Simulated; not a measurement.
# NaO+ (singlet): RKS PBE0, RPA-PBE over a scan of the distance O1–Na2, cc-pVDZ

How well do these functionals follow the top wave-function level for NaO+ (singlet) over a scan of the distance O1–Na2?

Computed with an electronic-structure code, Gaussian basis. Level: cc-pVDZ, all electrons in the functionals, frozen cores in the correlation of double hybrids and RPA.

To be run: RKS PBE0, RPA-PBE, at 2.007 Å; 2.227 Å; 2.516 Å; 2.722 Å; 3.136 Å; 3.481 Å; 4.004 Å; 4.703 Å; 5.503 Å; 6.651 Å; 8.652 Å.

69 further runs of the same task are left out: 45 for a known fault of the program, 18 that didn't finish, 6 set aside as unsound or not needed. Runs told in other sessions of the task aren't counted.

### 1 The system

The geometry derives from a PBE0/def2-TZVP stationary point (not a proven minimum). One bond is set to the value named and the two fragments are kept rigid.

2 atoms, charge 1, spin multiplicity 1.

Atoms are counted from 1 here; the program's logs count them from 0.

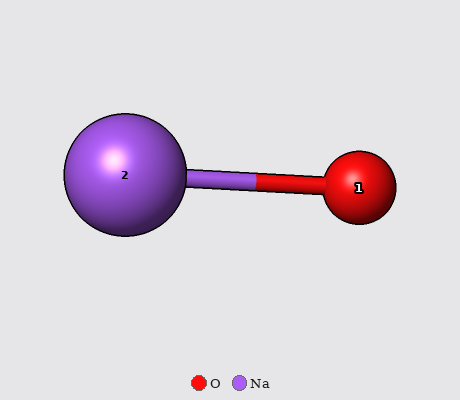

The structure; oxygen red, sodium purple; atoms are numbered from 1 in the order of the file.

Coordinates:

```xyz
2
NaO
O     0.0000    0.0000    0.0000
Na    0.0000    0.0000    2.5158
```

No dispersion term is added.

The geometry shown and the zero of energy belong to the point 2.516 Å. The yardstick, FCI, and other wave-function levels (R restricted, U unrestricted, valence and pair active spaces) come from earlier runs.

### 2 RKS PBE0, 2.007 Å

File in.yaml:

```yaml
crystal:
  periodic: [false, false, false]
  atoms:
    - {symbol: O, position_ang: [0.000000, 0.000000, 0.000000]}
    - {symbol: Na, position_ang: [0.000000, 0.000000, 2.007000]}
basis:
  gaussian: {orbitals: cc-pVDZ}
total_charge: 1
hamiltonian: {xc: {name: PBE0}}
```

The run is started by

```console
> dft run in.yaml --threads 1 --pin off --events-out ev --progress --plain --max-ram 2393MiB
```

The log of the run:

```text
Functional definition: PBE0
  name "PBE0"
  cite "Adamo & Barone, J. Chem. Phys. 110, 6158 (1999) doi:10.1063/1.478522"
  cite "Perdew, Burke & Ernzerhof, Phys. Rev. Lett. 77, 3865 (1996) doi:10.1103/PhysRevLett.77.3865"
  parent pbe
  parameter a = 0.25
  parameter kappa = 0.804
  parameter beta = 0.06672455060314922
  exchange = (1 - a)*pbe_x(kappa = kappa, mu = beta*pi^2/3) + a*exact_x
  correlation = pbe_c(beta = beta)
297 factors; integrals over basis functions are off by at most 6.4e-4 eV
mean field evaluation 1: about -6441.1429 eV, gradient 4.6e1 eV
mean field evaluation 2: about -6442.2119 eV, gradient 4.0e1 eV
mean field evaluation 4: about -6445.4145 eV, gradient 7.5e-1 eV
mean field evaluation 8: about -6445.4170 eV, gradient 1.4e-3 eV
mean field evaluation 16: about -6445.4170 eV, gradient 1.9e-5 eV
mean field -6445.41696938 eV, -236.8647047643 hartree, gradient 1.9e-5 eV, S^2 0.000000; 1 other end points of the search recorded, 0 dependent functions left out
reference -6445.41703667 eV, -236.8647072370 hartree; 9, 9 occupied and 23, 23 virtual orbitals, 297 factors
Total energy: -6445.41703667 eV, -236.8647072370 hartree
```

Run time: 0.6 s. Hardware: 1 thread of Arm Neoverse V1, shared host.

### 3 RKS PBE0, 2.227 Å

File in.yaml:

```yaml
crystal:
  periodic: [false, false, false]
  atoms:
    - {symbol: O, position_ang: [0.000000, 0.000000, 0.000000]}
    - {symbol: Na, position_ang: [0.000000, 0.000000, 2.227000]}
basis:
  gaussian: {orbitals: cc-pVDZ}
total_charge: 1
hamiltonian: {xc: {name: PBE0}}
```

Launched as before.

The log of the run:

```text
Functional definition: PBE0
  name "PBE0"
  cite "Adamo & Barone, J. Chem. Phys. 110, 6158 (1999) doi:10.1063/1.478522"
  cite "Perdew, Burke & Ernzerhof, Phys. Rev. Lett. 77, 3865 (1996) doi:10.1103/PhysRevLett.77.3865"
  parent pbe
  parameter a = 0.25
  parameter kappa = 0.804
  parameter beta = 0.06672455060314922
  exchange = (1 - a)*pbe_x(kappa = kappa, mu = beta*pi^2/3) + a*exact_x
  correlation = pbe_c(beta = beta)
297 factors; integrals over basis functions are off by at most 6.3e-4 eV
mean field evaluation 1: about -6441.4323 eV, gradient 4.6e1 eV
mean field evaluation 2: about -6442.2853 eV, gradient 4.1e1 eV
mean field evaluation 4: about -6445.7151 eV, gradient 1.2e-2 eV
mean field evaluation 8: about -6445.7163 eV, gradient 2.5e-4 eV
mean field evaluation 16: about -6445.7163 eV, gradient 1.6e-5 eV
mean field -6445.71629412 eV, -236.8757047453 hartree, gradient 1.6e-5 eV, S^2 0.000000; 1 other end points of the search recorded, 0 dependent functions left out
reference -6445.71636787 eV, -236.8757074557 hartree; 9, 9 occupied and 23, 23 virtual orbitals, 297 factors
Total energy: -6445.71636787 eV, -236.8757074557 hartree
```

Wall time 0.6 s (1 thread of Arm Neoverse V1, shared host).

### 4 RKS PBE0, 2.516 Å

File in.yaml:

```yaml
crystal:
  periodic: [false, false, false]
  atoms:
    - {symbol: O, position_ang: [0.000000, 0.000000, 0.000000]}
    - {symbol: Na, position_ang: [0.000000, 0.000000, 2.515800]}
basis:
  gaussian: {orbitals: cc-pVDZ}
total_charge: 1
hamiltonian: {xc: {name: PBE0}}
```

Launched as before.

The log of the run:

```text
Functional definition: PBE0
  name "PBE0"
  cite "Adamo & Barone, J. Chem. Phys. 110, 6158 (1999) doi:10.1063/1.478522"
  cite "Perdew, Burke & Ernzerhof, Phys. Rev. Lett. 77, 3865 (1996) doi:10.1103/PhysRevLett.77.3865"
  parent pbe
  parameter a = 0.25
  parameter kappa = 0.804
  parameter beta = 0.06672455060314922
  exchange = (1 - a)*pbe_x(kappa = kappa, mu = beta*pi^2/3) + a*exact_x
  correlation = pbe_c(beta = beta)
295 factors; integrals over basis functions are off by at most 6.0e-4 eV
mean field evaluation 1: about -6441.4559 eV, gradient 4.6e1 eV
mean field evaluation 2: about -6442.0435 eV, gradient 4.3e1 eV
mean field evaluation 4: about -6445.7969 eV, gradient 1.5e-2 eV
mean field evaluation 8: about -6445.7971 eV, gradient 3.1e-4 eV
mean field -6445.79713159 eV, -236.8786754679 hartree, gradient 1.6e-5 eV, S^2 0.000000; 1 other end points of the search recorded, 0 dependent functions left out
reference -6445.79721340 eV, -236.8786784740 hartree; 9, 9 occupied and 23, 23 virtual orbitals, 295 factors
Total energy: -6445.79721340 eV, -236.8786784740 hartree
```

Run time: 0.54 s. Hardware: 1 thread of Arm Neoverse V1, shared host.

### 5 RKS PBE0, 2.722 Å

File in.yaml:

```yaml
crystal:
  periodic: [false, false, false]
  atoms:
    - {symbol: O, position_ang: [0.000000, 0.000000, 0.000000]}
    - {symbol: Na, position_ang: [0.000000, 0.000000, 2.722000]}
basis:
  gaussian: {orbitals: cc-pVDZ}
total_charge: 1
hamiltonian: {xc: {name: PBE0}}
```

Same command.

The log of the run:

```text
Functional definition: PBE0
  name "PBE0"
  cite "Adamo & Barone, J. Chem. Phys. 110, 6158 (1999) doi:10.1063/1.478522"
  cite "Perdew, Burke & Ernzerhof, Phys. Rev. Lett. 77, 3865 (1996) doi:10.1103/PhysRevLett.77.3865"
  parent pbe
  parameter a = 0.25
  parameter kappa = 0.804
  parameter beta = 0.06672455060314922
  exchange = (1 - a)*pbe_x(kappa = kappa, mu = beta*pi^2/3) + a*exact_x
  correlation = pbe_c(beta = beta)
294 factors; integrals over basis functions are off by at most 7.0e-4 eV
mean field evaluation 1: about -6441.4017 eV, gradient 4.6e1 eV
mean field evaluation 2: about -6441.8445 eV, gradient 4.4e1 eV
mean field evaluation 4: about -6445.7797 eV, gradient 1.9e-2 eV
mean field evaluation 8: about -6445.7799 eV, gradient 4.5e-4 eV
mean field evaluation 16: about -6445.6956 eV, gradient 1.1e0 eV
mean field -6445.77994092 eV, -236.8780437224 hartree, gradient 5.5e-6 eV, S^2 0.000000; 1 other end points of the search recorded, 0 dependent functions left out
reference -6445.78002704 eV, -236.8780468872 hartree; 9, 9 occupied and 23, 23 virtual orbitals, 294 factors
Total energy: -6445.78002704 eV, -236.8780468872 hartree
```

It took 0.63 s on 1 thread of Arm Neoverse V1, shared host.

From 2.516 Å: +1.7 kJ/mol.

### 6 RKS PBE0, 3.136 Å

File in.yaml:

```yaml
crystal:
  periodic: [false, false, false]
  atoms:
    - {symbol: O, position_ang: [0.000000, 0.000000, 0.000000]}
    - {symbol: Na, position_ang: [0.000000, 0.000000, 3.136000]}
basis:
  gaussian: {orbitals: cc-pVDZ}
total_charge: 1
hamiltonian: {xc: {name: PBE0}}
```

Same command.

The log of the run:

```text
Functional definition: PBE0
  name "PBE0"
  cite "Adamo & Barone, J. Chem. Phys. 110, 6158 (1999) doi:10.1063/1.478522"
  cite "Perdew, Burke & Ernzerhof, Phys. Rev. Lett. 77, 3865 (1996) doi:10.1103/PhysRevLett.77.3865"
  parent pbe
  parameter a = 0.25
  parameter kappa = 0.804
  parameter beta = 0.06672455060314922
  exchange = (1 - a)*pbe_x(kappa = kappa, mu = beta*pi^2/3) + a*exact_x
  correlation = pbe_c(beta = beta)
294 factors; integrals over basis functions are off by at most 8.0e-4 eV
mean field evaluation 1: about -6441.2837 eV, gradient 4.6e1 eV
mean field evaluation 2: about -6441.6136 eV, gradient 4.4e1 eV
mean field evaluation 4: about -6445.6969 eV, gradient 3.1e-2 eV
mean field evaluation 8: about -6445.6967 eV, gradient 4.4e-4 eV
mean field evaluation 16: about -6445.4727 eV, gradient 4.2e0 eV
mean field -6445.69670391 eV, -236.8749848184 hartree, gradient 1.7e-6 eV, S^2 0.000000; 1 other end points of the search recorded, 0 dependent functions left out
reference -6445.69678351 eV, -236.8749877439 hartree; 9, 9 occupied and 23, 23 virtual orbitals, 294 factors
Total energy: -6445.69678351 eV, -236.8749877439 hartree
```

It took 0.6 s on 1 thread of Arm Neoverse V1, shared host.

From 2.516 Å: +9.7 kJ/mol.

### 7 RKS PBE0, 3.481 Å

File in.yaml:

```yaml
crystal:
  periodic: [false, false, false]
  atoms:
    - {symbol: O, position_ang: [0.000000, 0.000000, 0.000000]}
    - {symbol: Na, position_ang: [0.000000, 0.000000, 3.481000]}
basis:
  gaussian: {orbitals: cc-pVDZ}
total_charge: 1
hamiltonian: {xc: {name: PBE0}}
```

Same command.

The log of the run:

```text
Functional definition: PBE0
  name "PBE0"
  cite "Adamo & Barone, J. Chem. Phys. 110, 6158 (1999) doi:10.1063/1.478522"
  cite "Perdew, Burke & Ernzerhof, Phys. Rev. Lett. 77, 3865 (1996) doi:10.1103/PhysRevLett.77.3865"
  parent pbe
  parameter a = 0.25
  parameter kappa = 0.804
  parameter beta = 0.06672455060314922
  exchange = (1 - a)*pbe_x(kappa = kappa, mu = beta*pi^2/3) + a*exact_x
  correlation = pbe_c(beta = beta)
294 factors; integrals over basis functions are off by at most 8.4e-4 eV
mean field evaluation 1: about -6441.2105 eV, gradient 4.6e1 eV
mean field evaluation 2: about -6441.6410 eV, gradient 4.4e1 eV
mean field evaluation 4: about -6445.6215 eV, gradient 3.7e-2 eV
mean field evaluation 8: about -6445.6212 eV, gradient 5.7e-4 eV
mean field evaluation 16: about -6445.6163 eV, gradient 1.6e0 eV
mean field -6445.62116413 eV, -236.8722087829 hartree, gradient 1.5e-6 eV, S^2 0.000000; 1 other end points of the search recorded, 0 dependent functions left out
reference -6445.62122852 eV, -236.8722111492 hartree; 9, 9 occupied and 23, 23 virtual orbitals, 294 factors
Total energy: -6445.62122852 eV, -236.8722111492 hartree
```

Run time: 0.63 s. Hardware: 1 thread of Arm Neoverse V1, shared host.

From 2.516 Å: +17.0 kJ/mol.

### 8 RKS PBE0, 4.004 Å

File in.yaml:

```yaml
crystal:
  periodic: [false, false, false]
  atoms:
    - {symbol: O, position_ang: [0.000000, 0.000000, 0.000000]}
    - {symbol: Na, position_ang: [0.000000, 0.000000, 4.004000]}
basis:
  gaussian: {orbitals: cc-pVDZ}
total_charge: 1
hamiltonian: {xc: {name: PBE0}}
```

Same command.

The log of the run:

```text
Functional definition: PBE0
  name "PBE0"
  cite "Adamo & Barone, J. Chem. Phys. 110, 6158 (1999) doi:10.1063/1.478522"
  cite "Perdew, Burke & Ernzerhof, Phys. Rev. Lett. 77, 3865 (1996) doi:10.1103/PhysRevLett.77.3865"
  parent pbe
  parameter a = 0.25
  parameter kappa = 0.804
  parameter beta = 0.06672455060314922
  exchange = (1 - a)*pbe_x(kappa = kappa, mu = beta*pi^2/3) + a*exact_x
  correlation = pbe_c(beta = beta)
294 factors; integrals over basis functions are off by at most 8.6e-4 eV
mean field evaluation 1: about -6441.1410 eV, gradient 4.6e1 eV
mean field evaluation 2: about -6441.9266 eV, gradient 4.2e1 eV
mean field evaluation 4: about -6445.5257 eV, gradient 3.8e-2 eV
mean field evaluation 8: about -6445.5254 eV, gradient 3.0e-4 eV
mean field evaluation 16: about -6445.4546 eV, gradient 2.7e-1 eV
mean field -6445.52540090 eV, -236.8686895489 hartree, gradient 3.8e-6 eV, S^2 0.000000; 1 other end points of the search recorded, 0 dependent functions left out
reference -6445.52545943 eV, -236.8686916999 hartree; 9, 9 occupied and 23, 23 virtual orbitals, 294 factors
Total energy: -6445.52545943 eV, -236.8686916999 hartree
```

Wall time 0.66 s (1 thread of Arm Neoverse V1, shared host).

From 2.516 Å: +26.2 kJ/mol.

### 9 RKS PBE0, 4.703 Å

File in.yaml:

```yaml
crystal:
  periodic: [false, false, false]
  atoms:
    - {symbol: O, position_ang: [0.000000, 0.000000, 0.000000]}
    - {symbol: Na, position_ang: [0.000000, 0.000000, 4.703000]}
basis:
  gaussian: {orbitals: cc-pVDZ}
total_charge: 1
hamiltonian: {xc: {name: PBE0}}
```

Same command.

The log of the run:

```text
Functional definition: PBE0
  name "PBE0"
  cite "Adamo & Barone, J. Chem. Phys. 110, 6158 (1999) doi:10.1063/1.478522"
  cite "Perdew, Burke & Ernzerhof, Phys. Rev. Lett. 77, 3865 (1996) doi:10.1103/PhysRevLett.77.3865"
  parent pbe
  parameter a = 0.25
  parameter kappa = 0.804
  parameter beta = 0.06672455060314922
  exchange = (1 - a)*pbe_x(kappa = kappa, mu = beta*pi^2/3) + a*exact_x
  correlation = pbe_c(beta = beta)
294 factors; integrals over basis functions are off by at most 6.4e-4 eV
mean field evaluation 1: about -6441.0939 eV, gradient 4.6e1 eV
mean field evaluation 2: about -6442.3906 eV, gradient 3.9e1 eV
mean field evaluation 4: about -6445.4489 eV, gradient 3.2e-2 eV
mean field evaluation 8: about -6445.4486 eV, gradient 4.1e-4 eV
mean field evaluation 16: about -6445.4005 eV, gradient 7.1e-1 eV
mean field -6445.44858013 eV, -236.8658664377 hartree, gradient 6.4e-6 eV, S^2 0.000000; 1 other end points of the search recorded, 0 dependent functions left out
reference -6445.44864751 eV, -236.8658689141 hartree; 9, 9 occupied and 23, 23 virtual orbitals, 294 factors
Total energy: -6445.44864751 eV, -236.8658689141 hartree
```

It took 0.75 s on 1 thread of Arm Neoverse V1, shared host.

From 2.516 Å: +33.6 kJ/mol.

### 10 RKS PBE0, 5.503 Å

File in.yaml:

```yaml
crystal:
  periodic: [false, false, false]
  atoms:
    - {symbol: O, position_ang: [0.000000, 0.000000, 0.000000]}
    - {symbol: Na, position_ang: [0.000000, 0.000000, 5.503000]}
basis:
  gaussian: {orbitals: cc-pVDZ}
total_charge: 1
hamiltonian: {xc: {name: PBE0}}
```

Launched as before.

The log of the run:

```text
Functional definition: PBE0
  name "PBE0"
  cite "Adamo & Barone, J. Chem. Phys. 110, 6158 (1999) doi:10.1063/1.478522"
  cite "Perdew, Burke & Ernzerhof, Phys. Rev. Lett. 77, 3865 (1996) doi:10.1103/PhysRevLett.77.3865"
  parent pbe
  parameter a = 0.25
  parameter kappa = 0.804
  parameter beta = 0.06672455060314922
  exchange = (1 - a)*pbe_x(kappa = kappa, mu = beta*pi^2/3) + a*exact_x
  correlation = pbe_c(beta = beta)
294 factors; integrals over basis functions are off by at most 3.7e-4 eV
mean field evaluation 1: about -6441.0707 eV, gradient 4.6e1 eV
mean field evaluation 2: about -6442.7143 eV, gradient 3.7e1 eV
mean field evaluation 4: about -6445.4146 eV, gradient 3.7e-1 eV
mean field evaluation 8: about -6445.4149 eV, gradient 3.0e-3 eV
mean field evaluation 16: about -6445.4084 eV, gradient 4.0e-1 eV
mean field -6445.41485863 eV, -236.8646271956 hartree, gradient 9.3e-6 eV, S^2 0.000000; 1 other end points of the search recorded, 0 dependent functions left out
reference -6445.41493274 eV, -236.8646299190 hartree; 9, 9 occupied and 23, 23 virtual orbitals, 294 factors
Total energy: -6445.41493274 eV, -236.8646299190 hartree
```

Wall time 0.75 s (1 thread of Arm Neoverse V1, shared host).

From 2.516 Å: +36.9 kJ/mol.

### 11 RKS PBE0, 6.651 Å

File in.yaml:

```yaml
crystal:
  periodic: [false, false, false]
  atoms:
    - {symbol: O, position_ang: [0.000000, 0.000000, 0.000000]}
    - {symbol: Na, position_ang: [0.000000, 0.000000, 6.651000]}
basis:
  gaussian: {orbitals: cc-pVDZ}
total_charge: 1
hamiltonian: {xc: {name: PBE0}}
```

Same command.

The log of the run:

```text
Functional definition: PBE0
  name "PBE0"
  cite "Adamo & Barone, J. Chem. Phys. 110, 6158 (1999) doi:10.1063/1.478522"
  cite "Perdew, Burke & Ernzerhof, Phys. Rev. Lett. 77, 3865 (1996) doi:10.1103/PhysRevLett.77.3865"
  parent pbe
  parameter a = 0.25
  parameter kappa = 0.804
  parameter beta = 0.06672455060314922
  exchange = (1 - a)*pbe_x(kappa = kappa, mu = beta*pi^2/3) + a*exact_x
  correlation = pbe_c(beta = beta)
294 factors; integrals over basis functions are off by at most 2.6e-4 eV
mean field evaluation 1: about -6441.0597 eV, gradient 4.6e1 eV
mean field evaluation 2: about -6442.8020 eV, gradient 3.7e1 eV
mean field evaluation 4: about -6445.3944 eV, gradient 2.4e-1 eV
mean field evaluation 8: about -6445.3945 eV, gradient 1.5e-3 eV
mean field evaluation 16: about -6445.3903 eV, gradient 2.1e-1 eV
mean field -6445.39447075 eV, -236.8638779546 hartree, gradient 5.6e-6 eV, S^2 0.000000; 1 other end points of the search recorded, 0 dependent functions left out
reference -6445.39454346 eV, -236.8638806268 hartree; 9, 9 occupied and 23, 23 virtual orbitals, 294 factors
Total energy: -6445.39454346 eV, -236.8638806268 hartree
```

Wall time 0.87 s (1 thread of Arm Neoverse V1, shared host).

From 2.516 Å: +38.9 kJ/mol.

### 12 RKS PBE0, 8.652 Å

File in.yaml:

```yaml
crystal:
  periodic: [false, false, false]
  atoms:
    - {symbol: O, position_ang: [0.000000, 0.000000, 0.000000]}
    - {symbol: Na, position_ang: [0.000000, 0.000000, 8.652000]}
basis:
  gaussian: {orbitals: cc-pVDZ}
total_charge: 1
hamiltonian: {xc: {name: PBE0}}
```

Same command.

The log of the run:

```text
Functional definition: PBE0
  name "PBE0"
  cite "Adamo & Barone, J. Chem. Phys. 110, 6158 (1999) doi:10.1063/1.478522"
  cite "Perdew, Burke & Ernzerhof, Phys. Rev. Lett. 77, 3865 (1996) doi:10.1103/PhysRevLett.77.3865"
  parent pbe
  parameter a = 0.25
  parameter kappa = 0.804
  parameter beta = 0.06672455060314922
  exchange = (1 - a)*pbe_x(kappa = kappa, mu = beta*pi^2/3) + a*exact_x
  correlation = pbe_c(beta = beta)
294 factors; integrals over basis functions are off by at most 8.4e-5 eV
mean field evaluation 1: about -6441.0536 eV, gradient 4.6e1 eV
mean field evaluation 2: about -6391.2775 eV, gradient 7.8e1 eV
mean field evaluation 4: about -6445.3773 eV, gradient 1.4e0 eV
mean field evaluation 8: about -6445.3806 eV, gradient 5.9e-4 eV
mean field evaluation 16: about -6445.3531 eV, gradient 3.9e0 eV
mean field -6445.38060328 eV, -236.8633683346 hartree, gradient 8.5e-6 eV, S^2 0.000000; 1 other end points of the search recorded, 0 dependent functions left out
reference -6445.38062942 eV, -236.8633692954 hartree; 9, 9 occupied and 23, 23 virtual orbitals, 294 factors
Total energy: -6445.38062942 eV, -236.8633692954 hartree
```

Run time: 0.84 s. Hardware: 1 thread of Arm Neoverse V1, shared host.

From 2.516 Å: +40.2 kJ/mol.

### 13 RPA-PBE, 2.007 Å

File in.yaml:

```yaml
crystal:
  periodic: [false, false, false]
  atoms:
    - {symbol: O, position_ang: [0.000000, 0.000000, 0.000000]}
    - {symbol: Na, position_ang: [0.000000, 0.000000, 2.007000]}
basis:
  gaussian: {orbitals: cc-pVDZ}
total_charge: 1
magnetization: {spin_polarized: true, initial_magnetization: 0}
hamiltonian: {xc: {name: PBE}}
correlation: {method: rpa, electrons: outside_noble_gas}
```

The command is unchanged.

The log of the run (excerpt; [...] marks lines left out):

```text
Functional definition: PBE
  name "PBE"
  cite "Perdew, Burke & Ernzerhof, Phys. Rev. Lett. 77, 3865 (1996) doi:10.1103/PhysRevLett.77.3865"
  parent pbe
[...]
297 factors; integrals over basis functions are off by at most 6.4e-4 eV
[...]
mean field -6446.93197305 eV, -236.9203801223 hartree, gradient 3.3e-7 eV, S^2 1.001742; 14 other end points of the search recorded, 0 dependent functions left out
6 core orbitals not correlated: weight in the atoms' cores, before any rotation towards them, 0.986 or more for the frozen orbitals, at most 0.013 for the correlated occupied ones
reference -6433.18962165 eV, -236.4153580230 hartree; 3, 3 occupied and 23, 23 virtual orbitals, 297 factors
Total energy: -6438.75895465 eV, -236.6200272357 hartree
```

It took 12 s on 1 thread of Arm Neoverse V1, shared host.

From the report: ⟨S²⟩ of the determinant 1.002 (pure singlet: 0.00). The determinant of RPA-PBE (⟨S²⟩ 1.00) is far from a pure spin state, so its energy mixes those of several spin states; that is harmless only where they are near-degenerate.

### 14 RPA-PBE, 2.227 Å

Edit in.yaml of step 13 so:

```diff
@@ -4,3 +4,3 @@
     - {symbol: O, position_ang: [0.000000, 0.000000, 0.000000]}
-    - {symbol: Na, position_ang: [0.000000, 0.000000, 2.007000]}
+    - {symbol: Na, position_ang: [0.000000, 0.000000, 2.227000]}
 basis:
```

Same command.

The log of the run (excerpt; [...] marks lines left out):

```text
Functional definition: PBE
  name "PBE"
  cite "Perdew, Burke & Ernzerhof, Phys. Rev. Lett. 77, 3865 (1996) doi:10.1103/PhysRevLett.77.3865"
  parent pbe
[...]
297 factors; integrals over basis functions are off by at most 6.3e-4 eV
[...]
mean field -6447.24880182 eV, -236.9320233645 hartree, gradient 8.1e-7 eV, S^2 1.001744; 14 other end points of the search recorded, 0 dependent functions left out
6 core orbitals not correlated: weight in the atoms' cores, before any rotation towards them, 0.997 or more for the frozen orbitals, at most 0.003 for the correlated occupied ones
reference -6433.50977386 eV, -236.4271233998 hartree; 3, 3 occupied and 23, 23 virtual orbitals, 297 factors
Total energy: -6439.08736955 eV, -236.6320962607 hartree
```

It took 9.5 s on 1 thread of Arm Neoverse V1, shared host.

From the report: ⟨S²⟩ of the determinant 1.002 (pure singlet: 0.00). The determinant of RPA-PBE (⟨S²⟩ 1.00) is far from a pure spin state, so its energy mixes those of several spin states; that is harmless only where they are near-degenerate.

(Continued in part 2 of 2.)
